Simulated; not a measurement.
Geometry relaxation, with input and output: Ir5Pd (part 1 of 2)

Ir5Pd (Pmmm, 6 atoms in the cell), computed with DFT PBEsol, scalar-relativistic, plane waves, PAW, no spin polarisation.

The structure derives from an entry of the Crystallography Open Database. It belongs to a series of runs on one base structure; here: superlattice of 5 and 1 planes along [1 1 0]. Figures and captions count atoms from 1; the log counts them from 0 in places.

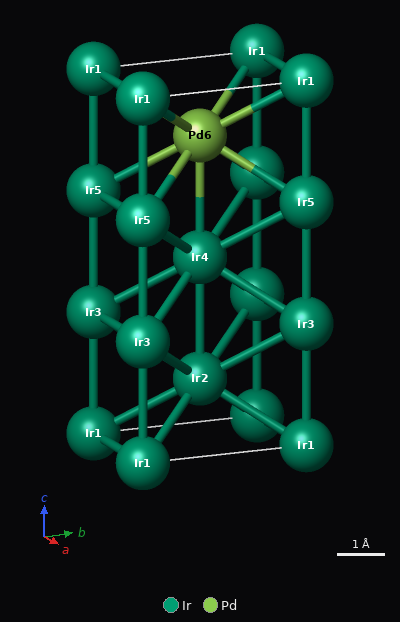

*The starting structure (ball-and-stick view of the cell of the calculation, seen slightly off an axis; atoms are numbered from 1 in the order of the input).*

Input
```yaml
crystal:
  lattice:
    - [2.7136717508, 0.0, 0.0]
    - [0.0, 3.8377113938, 0.0]
    - [0.0, 0.0, 8.1410152523]
  atoms:
    - { symbol: Ir, position: [0.0, 0.0, 0.0] }
    - { symbol: Ir, position: [0.5, 0.5, 0.1666666667] }
    - { symbol: Ir, position: [0.0, 0.0, 0.3333333333] }
    - { symbol: Ir, position: [0.5, 0.5, 0.5] }
    - { symbol: Ir, position: [0.0, 0.0, 0.6666666667] }
    - { symbol: Pd, position: [0.5, 0.5, 0.8333333333] }
basis:
  ecutwfc: 420
kpoints:
  mp_grid: { grid: [14, 10, 6] }
hamiltonian:
  xc: pbesol
scf:
  occupations: { method: gaussian, width: 0.1 }
output:
  forces: true
  stress: true
  eigenvalues: true
  populations: true
relax:
  adjacent_minimum: "off"
  f_tol: 0.01
  max_steps: 45
  cell: { stress_tol: 0.05 }
```

Hardware: 2 threads of Intel Xeon (Granite Rapids), 32 GiB of memory available, shared host.

Launch command:
```bash
dft run input.yaml --threads 2 --pin off --max-ram 5120MiB --backend cpu --events-out ev --progress --plain --runs-dir out
```

What the program printed
```
Engine: dft, x86_64-unknown-linux-gnu
Pseudopotentials: kind: paw
Pseudopotential: Ir, paw, valence charge 17, recommended cutoff 420 eV (normal), Ir.paw
Pseudopotential: Pd, paw, valence charge 18, recommended cutoff 420 eV (normal), Pd.paw
Functional definition: PBEsol
  exchange = pbesol_x
  correlation = pbesol_c
Crystal: 6 atoms, lattice volume = 84.783 Å³
Basis set: ecut = 420 eV, 1663 PW (Γ), exchange–correlation on 40×54×120 points (8 copies of the dense FFT grid, shifted against one another)
Bands: 62, of which v1, the nominal top of the filled ones, is band 52 counted from 1 (51 counted from 0)
Symmetry: 8 space group operations
Space group: Pmmm (ITA 47), of the structure as read, at distance tolerance 4.4e-5 Å
k-points: 192 of 840
Non-local potential: Ir, projectors of the file, l = 0: 3, l = 1: 2, l = 2: 2, l = 3: 1
Non-local potential: Pd, projectors of the file, l = 0: 2, l = 1: 2, l = 2: 2, l = 3: 1
PAW form: soft (Blöchl's): semilocal exchange-correlation on the pseudo side does not see the compensation charge
PAW frozen core: Ir, regenerated for the run's functional, and the local potential with it (the file was generated under x = pbe(κ = 0.804, μ = 0.2195149727645171), c = pbe(β = 0.06672455060314922))
PAW frozen core: Pd, regenerated for the run's functional, and the local potential with it (the file was generated under x = pbe(κ = 0.804, μ = 0.2195149727645171), c = pbe(β = 0.06672455060314922))
PAW one-centre angular grid: Ir, 590 points (default); XC on 64 Gauss nodes
PAW one-centre angular grid: Pd, 590 points (default); XC on 64 Gauss nodes
Initial density: superposition of atomic densities (neutral atoms: chi_scale 0, normalization atom), corrected by the library's trained network
Initial wavefunctions: pseudopotential atomic-orbital guess
Functional: x = pbesol(κ = 0.804, μ = 0.12345679012345678), c = pbesol(β = 0.046)
SCF iter   1: F=—  HF=-65901.504542 eV  |F-HF|=—  |Δ(HF+E_count)|=         —  Δρ=9.51e-3  dr2=6.78e-2  ethr=1.77e-3  ⟨swp⟩=6.0  Hψ=41694  notcnv=0  defer=89
preconditioner: auto → Kerker (q_TF=auto, 2.818 Å⁻¹)  [metal: Δε(μ)=0.002 eV  Ē_g=7.357 eV  σ=0.100 eV  W_gap=0.01  n_scr=26 (ndim 8)  ℏωp=29.9 eV  f_vac=0.000  D(μ)=5.73/eV (n_scr^D=66)]
SCF iter   2: F=—  HF=-65901.496093 eV  |F-HF|=—  |Δ(HF+E_count)|=   8.45e-3  Δρ=4.11e-3  dr2=1.03e-2  ethr=6.58e-5  ⟨swp⟩=1.4  Hψ=14223  notcnv=0  defer=101
SCF iter   3: F=—  HF=-65901.494259 eV  |F-HF|=—  |Δ(HF+E_count)|=   1.83e-3  Δρ=7.77e-4  dr2=2.79e-4  ethr=1.00e-5  ⟨swp⟩=2.0  Hψ=15534  notcnv=0  defer=101
SCF iter   4: F=—  HF=-65901.494242 eV  |F-HF|=—  |Δ(HF+E_count)|=   1.71e-5  Δρ=1.42e-4  dr2=1.65e-5  ethr=2.71e-7  ⟨swp⟩=2.0  Hψ=15756  notcnv=0  defer=101
SCF iter   5: F=—  HF=-65901.494246 eV  |F-HF|=—  |Δ(HF+E_count)|=   4.23e-6  Δρ=3.12e-5  dr2=1.72e-6  ethr=1.60e-8  ⟨swp⟩=1.2  Hψ=11373  notcnv=0  defer=101
SCF iter   6: F=—  HF=-65901.494246 eV  |F-HF|=—  |Δ(HF+E_count)|=   2.25e-7  Δρ=6.08e-6  dr2=1.14e-7  ethr=1.67e-9  ⟨swp⟩=1.7  Hψ=12185  notcnv=0  defer=101
SCF iter   7: F=-65901.494246 eV  HF=-65901.494246 eV  |F-HF|=8.91e-9  |Δ(HF+E_count)|=   8.57e-9  Δρ=1.91e-6  dr2=9.66e-9  ethr=9.71e-11  ⟨swp⟩=7.7  Hψ=37323  notcnv=0
SCF 1 converged in 7 iterations: F = -65901.494246 eV  dr2 = 9.66e-9
  greatest PAW one-centre occupation: 1.000 electrons in one spin orbital (limit 2), on the Ir atom at site 3 (counted from 0), in its partial waves of l = 0
relax step   1: F+E_penalty+E_count = -65901.49424560 eV  Δ(F+E_penalty+E_count) = +0.000e0 eV  max|allowed force component| = 4.427e-1 eV/Å  Δτ_max = 0.0000 Å  P = -1.124 GPa  Ω = 84.783 Å³  (7 SCF iters, dr2 threshold 1.00e-7 eV, accepted)
Crystal: 6 atoms, lattice volume = 84.023 Å³
Basis set: ecut = 420 eV, 1635 PW (Γ), exchange–correlation on 40×54×120 points (8 copies of the dense FFT grid, shifted against one another)
Initial density: handed on by an earlier stage of this run
Initial wavefunctions: those handed on with the density
iter 1 solved again at ethr=2.28e-5 eV; its pass at ethr=3.10e-3 eV (dr2=2.35e-2 eV) is discarded
SCF iter   1: F=—  HF=-65901.493588 eV  |F-HF|=—  |Δ(HF+E_count)|=         —  Δρ=4.30e-3  dr2=2.31e-2  ethr=2.28e-5  ⟨swp⟩=1.5  Hψ=47900  notcnv=0
preconditioner: auto → Kerker (q_TF=auto, 2.822 Å⁻¹)  [metal: Δε(μ)=0.004 eV  Ē_g=7.452 eV  σ=0.100 eV  W_gap=0.02  n_scr=26 (ndim 8)  ℏωp=30.0 eV  f_vac=0.000  D(μ)=5.80/eV (n_scr^D=66)]
SCF iter   2: F=—  HF=-65901.492309 eV  |F-HF|=—  |Δ(HF+E_count)|=   1.28e-3  Δρ=2.40e-3  dr2=1.06e-2  ethr=2.24e-5  ⟨swp⟩=1.0  Hψ=11904  notcnv=0
SCF iter   3: F=—  HF=-65901.491236 eV  |F-HF|=—  |Δ(HF+E_count)|=   1.07e-3  Δρ=3.75e-4  dr2=5.89e-4  ethr=1.03e-5  ⟨swp⟩=1.3  Hψ=12045  notcnv=0
SCF iter   4: F=—  HF=-65901.491169 eV  |F-HF|=—  |Δ(HF+E_count)|=   6.71e-5  Δρ=1.33e-4  dr2=1.96e-5  ethr=5.72e-7  ⟨swp⟩=1.3  Hψ=12014  notcnv=0
SCF iter   5: F=—  HF=-65901.491166 eV  |F-HF|=—  |Δ(HF+E_count)|=   2.74e-6  Δρ=3.89e-5  dr2=3.35e-6  ethr=1.91e-8  ⟨swp⟩=2.0  Hψ=20527  notcnv=0
SCF iter   6: F=-65901.491166 eV  HF=-65901.491166 eV  |F-HF|=4.05e-8  |Δ(HF+E_count)|=   3.02e-7  Δρ=7.13e-6  dr2=6.14e-8  ethr=5.83e-10  ⟨swp⟩=5.2  Hψ=40317  notcnv=0
SCF 2 converged in 6 iterations: F = -65901.491166 eV  dr2 = 6.14e-8
relax step   2: F+E_penalty+E_count = -65901.49116580 eV  Δ(F+E_penalty+E_count) = +3.080e-3 eV  max|allowed force component| = 3.258e-1 eV/Å  Δτ_max = 0.0423 Å  P = +2.793 GPa  Ω = 84.023 Å³  energy of the carried Pulay correction = +3.156e-4 eV  (6 SCF iters, dr2 threshold 6.00e-7 eV, rejected (line search))
Crystal: 6 atoms, lattice volume = 84.655 Å³
iter 1 solved again at ethr=1.38e-5 eV; its pass at ethr=3.10e-3 eV (dr2=1.42e-2 eV) is discarded
SCF iter   1: F=—  HF=-65901.508349 eV  |F-HF|=—  |Δ(HF+E_count)|=         —  Δρ=2.66e-3  dr2=1.43e-2  ethr=1.38e-5  ⟨swp⟩=1.9  Hψ=48907  notcnv=0
preconditioner: auto → Kerker (q_TF=auto, 2.819 Å⁻¹)  [metal: Δε(μ)=0.001 eV  Ē_g=7.375 eV  σ=0.100 eV  W_gap=0.00  n_scr=26 (ndim 8)  ℏωp=29.9 eV  f_vac=0.000  D(μ)=5.83/eV (n_scr^D=66)]
SCF iter   2: F=—  HF=-65901.507748 eV  |F-HF|=—  |Δ(HF+E_count)|=   6.01e-4  Δρ=1.46e-3  dr2=6.07e-3  ethr=1.38e-5  ⟨swp⟩=1.0  Hψ=11904  notcnv=0
SCF iter   3: F=—  HF=-65901.507273 eV  |F-HF|=—  |Δ(HF+E_count)|=   4.75e-4  Δρ=2.40e-4  dr2=3.88e-4  ethr=5.89e-6  ⟨swp⟩=1.0  Hψ=11910  notcnv=0
SCF iter   4: F=—  HF=-65901.507237 eV  |F-HF|=—  |Δ(HF+E_count)|=   3.55e-5  Δρ=1.11e-4  dr2=1.72e-5  ethr=3.77e-7  ⟨swp⟩=1.1  Hψ=11929  notcnv=0
SCF iter   5: F=—  HF=-65901.507230 eV  |F-HF|=—  |Δ(HF+E_count)|=   7.66e-6  Δρ=2.50e-5  dr2=1.01e-6  ethr=1.67e-8  ⟨swp⟩=2.0  Hψ=15840  notcnv=0
SCF iter   6: F=—  HF=-65901.507228 eV  |F-HF|=—  |Δ(HF+E_count)|=   1.43e-6  Δρ=4.32e-6  dr2=2.28e-8  ethr=9.82e-10  ⟨swp⟩=1.2  Hψ=12042  notcnv=0
SCF iter   7: F=—  HF=-65901.507228 eV  |F-HF|=—  |Δ(HF+E_count)|=   5.70e-9  Δρ=9.52e-7  dr2=1.25e-9  ethr=2.22e-11  ⟨swp⟩=2.1  Hψ=17064  notcnv=0
SCF iter   8: F=-65901.507228 eV  HF=-65901.507228 eV  |F-HF|=5.82e-11  |Δ(HF+E_count)|=  2.18e-10  Δρ=2.00e-7  dr2=5.20e-11  ethr=1.00e-12  ⟨swp⟩=3.1  Hψ=42525  notcnv=0
SCF 3 converged in 8 iterations: F = -65901.507228 eV  dr2 = 5.20e-11
relax step   3: F+E_penalty+E_count = -65901.50722810 eV  Δ(F+E_penalty+E_count) = -1.298e-2 eV  max|allowed force component| = 9.641e-2 eV/Å  Δτ_max = 0.0207 Å  P = -0.369 GPa  Ω = 84.655 Å³  energy of the carried Pulay correction = +5.275e-5 eV  (8 SCF iters, accepted)
Crystal: 6 atoms, lattice volume = 84.541 Å³
Basis set: ecut = 420 eV, 1659 PW (Γ), exchange–correlation on 40×54×120 points (8 copies of the dense FFT grid, shifted against one another)
iter 1 solved again at ethr=4.36e-7 eV; its pass at ethr=3.10e-3 eV (dr2=4.49e-4 eV) is discarded
SCF iter   1: F=—  HF=-65901.507966 eV  |F-HF|=—  |Δ(HF+E_count)|=         —  Δρ=5.36e-4  dr2=4.34e-4  ethr=4.36e-7  ⟨swp⟩=2.4  Hψ=41776  notcnv=0
preconditioner: auto → Kerker (q_TF=auto, 2.820 Å⁻¹)  [metal: Δε(μ)=0.002 eV  Ē_g=7.387 eV  σ=0.100 eV  W_gap=0.01  n_scr=26 (ndim 8)  ℏωp=30.0 eV  f_vac=0.000  D(μ)=5.86/eV (n_scr^D=66)]
SCF iter   2: F=—  HF=-65901.507938 eV  |F-HF|=—  |Δ(HF+E_count)|=   2.86e-5  Δρ=2.95e-4  dr2=1.79e-4  ethr=4.22e-7  ⟨swp⟩=1.0  Hψ=11904  notcnv=0
SCF iter   3: F=—  HF=-65901.507918 eV  |F-HF|=—  |Δ(HF+E_count)|=   2.00e-5  Δρ=4.67e-5  dr2=1.07e-5  ethr=1.74e-7  ⟨swp⟩=1.2  Hψ=11992  notcnv=0
SCF iter   4: F=—  HF=-65901.507916 eV  |F-HF|=—  |Δ(HF+E_count)|=   1.63e-6  Δρ=2.20e-5  dr2=6.46e-7  ethr=1.03e-8  ⟨swp⟩=1.2  Hψ=12005  notcnv=0
iter 5 did not close the SCF: its close was put off for the readings that it lacked (scf_convergence_deferred on its scf_iter line)
SCF iter   5: F=-65901.507916 eV  HF=-65901.507916 eV  |F-HF|=3.08e-8  |Δ(HF+E_count)|=   1.28e-7  Δρ=6.11e-6  dr2=4.38e-8  ethr=6.27e-10  ⟨swp⟩=2.0  Hψ=20612  notcnv=0
SCF iter   6: F=-65901.507916 eV  HF=-65901.507916 eV  |F-HF|=5.36e-9  |Δ(HF+E_count)|=   5.56e-9  Δρ=1.58e-6  dr2=6.07e-9  ethr=4.25e-11  ⟨swp⟩=1.1  Hψ=30014  notcnv=0
SCF 4 converged in 6 iterations: F = -65901.507916 eV  dr2 = 6.07e-9
relax step   4: F+E_penalty+E_count = -65901.50791599 eV  Δ(F+E_penalty+E_count) = -6.879e-4 eV  max|allowed force component| = 7.714e-3 eV/Å  Δτ_max = 0.0053 Å  P = +0.184 GPa  Ω = 84.541 Å³  energy of the carried Pulay correction = +1.000e-4 eV  (6 SCF iters, dr2 threshold 5.81e-7 eV, accepted)
Crystal: 6 atoms, lattice volume = 84.606 Å³
iter 1 solved again at ethr=8.95e-8 eV; its pass at ethr=3.10e-3 eV (dr2=9.22e-5 eV) is discarded
SCF iter   1: F=—  HF=-65901.507927 eV  |F-HF|=—  |Δ(HF+E_count)|=         —  Δρ=2.22e-4  dr2=9.55e-5  ethr=8.95e-8  ⟨swp⟩=2.9  Hψ=45076  notcnv=0
preconditioner: auto → Kerker (q_TF=auto, 2.819 Å⁻¹)  [metal: Δε(μ)=0.008 eV  Ē_g=7.379 eV  σ=0.100 eV  W_gap=0.05  n_scr=26 (ndim 8)  ℏωp=29.9 eV  f_vac=0.000  D(μ)=5.87/eV (n_scr^D=66)]
SCF iter   2: F=—  HF=-65901.507919 eV  |F-HF|=—  |Δ(HF+E_count)|=   8.10e-6  Δρ=1.03e-4  dr2=2.57e-5  ethr=8.95e-8  ⟨swp⟩=1.0  Hψ=11904  notcnv=0
SCF iter   3: F=—  HF=-65901.507917 eV  |F-HF|=—  |Δ(HF+E_count)|=   2.23e-6  Δρ=2.28e-5  dr2=2.28e-6  ethr=2.49e-8  ⟨swp⟩=1.0  Hψ=11904  notcnv=0
iter 4 did not close the SCF: its close was put off for the readings that it lacked (scf_convergence_deferred on its scf_iter line)
SCF iter   4: F=-65901.507916 eV  HF=-65901.507916 eV  |F-HF|=7.42e-8  |Δ(HF+E_count)|=   2.20e-7  Δρ=6.29e-6  dr2=8.70e-8  ethr=2.21e-9  ⟨swp⟩=1.1  Hψ=11932  notcnv=0
iter 5 did not close the SCF: its close was put off for the readings that it lacked (scf_convergence_deferred on its scf_iter line)
SCF iter   5: F=-65901.507916 eV  HF=-65901.507916 eV  |F-HF|=7.07e-9  |Δ(HF+E_count)|=   1.28e-8  Δρ=1.53e-6  dr2=7.81e-9  ethr=8.44e-11  ⟨swp⟩=2.1  Hψ=15755  notcnv=0
SCF iter   6: F=-65901.507916 eV  HF=-65901.507916 eV  |F-HF|=1.46e-10  |Δ(HF+E_count)|=  6.55e-10  Δρ=2.90e-7  dr2=1.64e-10  ethr=7.59e-12  ⟨swp⟩=1.9  Hψ=27703  notcnv=0
SCF 5 converged in 6 iterations: F = -65901.507916 eV  dr2 = 1.64e-10
relax step   5: F+E_penalty+E_count = -65901.50791632 eV  Δ(F+E_penalty+E_count) = -3.248e-7 eV  max|allowed force component| = 6.072e-3 eV/Å  Δτ_max = 0.0010 Å  P = -0.074 GPa  Ω = 84.606 Å³  energy of the carried Pulay correction = +7.306e-5 eV  (6 SCF iters, dr2 threshold 1.29e-7 eV, accepted)
Crystal: 6 atoms, lattice volume = 84.587 Å³
iter 1 solved again at ethr=8.44e-9 eV; its pass at ethr=3.10e-3 eV (dr2=8.70e-6 eV) is discarded
SCF iter   1: F=—  HF=-65901.507937 eV  |F-HF|=—  |Δ(HF+E_count)|=         —  Δρ=7.66e-5  dr2=9.06e-6  ethr=8.44e-9  ⟨swp⟩=2.8  Hψ=44409  notcnv=0
preconditioner: auto → Kerker (q_TF=auto, 2.819 Å⁻¹)  [metal: Δε(μ)=0.001 eV  Ē_g=7.382 eV  σ=0.100 eV  W_gap=0.00  n_scr=26 (ndim 8)  ℏωp=29.9 eV  f_vac=0.000  D(μ)=5.87/eV (n_scr^D=66)]
SCF iter   2: F=—  HF=-65901.507934 eV  |F-HF|=—  |Δ(HF+E_count)|=   2.89e-6  Δρ=3.66e-5  dr2=2.24e-6  ethr=8.44e-9  ⟨swp⟩=1.0  Hψ=11904  notcnv=0
SCF iter   3: F=—  HF=-65901.507933 eV  |F-HF|=—  |Δ(HF+E_count)|=   1.96e-7  Δρ=6.99e-6  dr2=1.44e-7  ethr=2.17e-9  ⟨swp⟩=1.0  Hψ=11904  notcnv=0
iter 4 did not close the SCF: its close was put off for the readings that it lacked (scf_convergence_deferred on its scf_iter line)
SCF iter   4: F=-65901.507933 eV  HF=-65901.507933 eV  |F-HF|=4.51e-9  |Δ(HF+E_count)|=   1.58e-8  Δρ=1.84e-6  dr2=5.57e-9  ethr=1.40e-10  ⟨swp⟩=1.2  Hψ=11936  notcnv=0
iter 5 did not close the SCF: its close was put off for the readings that it lacked (scf_convergence_deferred on its scf_iter line)
SCF iter   5: F=-65901.507933 eV  HF=-65901.507933 eV  |F-HF|=5.38e-10  |Δ(HF+E_count)|=  9.02e-10  Δρ=4.21e-7  dr2=5.87e-10  ethr=5.41e-12  ⟨swp⟩=2.1  Hψ=15818  notcnv=0
SCF iter   6: F=-65901.507933 eV  HF=-65901.507933 eV  |F-HF|=4.37e-11  |Δ(HF+E_count)|=  2.91e-11  Δρ=8.39e-8  dr2=2.85e-11  ethr=1.00e-12  ⟨swp⟩=1.3  Hψ=24705  notcnv=0
SCF 6 converged in 6 iterations: F = -65901.507933 eV  dr2 = 2.85e-11
relax step   6: F+E_penalty+E_count = -65901.50793341 eV  Δ(F+E_penalty+E_count) = -1.709e-5 eV  max|allowed force component| = 1.464e-4 eV/Å  Δτ_max = 0.0004 Å  P = +0.001 GPa  Ω = 84.587 Å³  energy of the carried Pulay correction = +8.116e-5 eV  (6 SCF iters, dr2 threshold 2.03e-8 eV, accepted)
Initial wavefunctions: pseudopotential atomic-orbital guess (no wavefunctions were taken with the density)
iter 1 solved again at ethr=2.92e-8 eV; its pass at ethr=3.10e-3 eV (dr2=3.01e-5 eV) is discarded
SCF iter   1: F=—  HF=-65901.507848 eV  |F-HF|=—  |Δ(HF+E_count)|=         —  Δρ=8.65e-6  dr2=1.03e-8  ethr=2.92e-8  ⟨swp⟩=3.9  Hψ=73648  notcnv=0
preconditioner: auto → Kerker (q_TF=auto, 2.819 Å⁻¹)  [metal: Δε(μ)=0.008 eV  Ē_g=7.381 eV  σ=0.100 eV  W_gap=0.04  n_scr=26 (ndim 8)  ℏωp=29.9 eV  f_vac=0.000  D(μ)=5.87/eV (n_scr^D=66)]
SCF iter   2: F=—  HF=-65901.507848 eV  |F-HF|=—  |Δ(HF+E_count)|=   2.52e-7  Δρ=4.42e-6  dr2=2.62e-9  ethr=1.00e-11  ⟨swp⟩=2.6  Hψ=22922  notcnv=0
iter 3 did not close the SCF: its close was put off for the readings that it lacked (scf_convergence_deferred on its scf_iter line)
SCF iter   3: F=-65901.507848 eV  HF=-65901.507848 eV  |F-HF|=1.46e-11  |Δ(HF+E_count)|=  1.02e-10  Δρ=4.42e-7  dr2=4.00e-11  ethr=2.54e-12  ⟨swp⟩=3.0  Hψ=21799  notcnv=0
iter 4 did not close the SCF: its close was put off for the readings that it lacked (scf_convergence_deferred on its scf_iter line)
SCF iter   4: F=-65901.507848 eV  HF=-65901.507848 eV  |F-HF|=1.46e-11  |Δ(HF+E_count)|=    0.00e0  Δρ=8.79e-8  dr2=5.14e-12  ethr=1.00e-12  ⟨swp⟩=1.0  Hψ=11904  notcnv=0
iter 5 did not close the SCF: its close was put off for the readings that it lacked (scf_convergence_deferred on its scf_iter line)
SCF iter   5: F=-65901.507848 eV  HF=-65901.507848 eV  |F-HF|=0.00e0  |Δ(HF+E_count)|=    0.00e0  Δρ=1.51e-8  dr2=8.93e-13  ethr=1.00e-12  ⟨swp⟩=1.0  Hψ=11904  notcnv=0
iter 6 did not close the SCF: its close was put off for the readings that it lacked (scf_convergence_deferred on its scf_iter line)
SCF iter   6: F=-65901.507848 eV  HF=-65901.507848 eV  |F-HF|=1.46e-11  |Δ(HF+E_count)|=  1.46e-11  Δρ=6.16e-9  dr2=1.73e-13  ethr=1.00e-12  ⟨swp⟩=1.0  Hψ=11904  notcnv=0
SCF iter   7: F=-65901.507848 eV  HF=-65901.507848 eV  |F-HF|=0.00e0  |Δ(HF+E_count)|=  2.91e-11  Δρ=1.43e-9  dr2=3.83e-15  ethr=1.00e-12  ⟨swp⟩=1.2  Hψ=24963  notcnv=0
SCF 7 converged in 7 iterations: F = -65901.507848 eV  dr2 = 3.83e-15
relax step   7: F+E_penalty+E_count = -65901.50784837 eV  Δ(F+E_penalty+E_count) = +8.504e-5 eV  max|allowed force component| = 1.471e-4 eV/Å  Δτ_max = 0.0000 Å  P = +0.003 GPa  Ω = 84.587 Å³  stress off target by 3.69e-3 GPa  SCF on the basis re-selected at this cell (its energy is not comparable with the rows above)  (7 SCF iters)
```

The PBEsol cell relaxation behind this (6 atoms in its input) needed 1.7 min of wall time on 2 threads of Intel Xeon 6975P-C (Granite Rapids). The machine was shared with other jobs. The program was a development build.
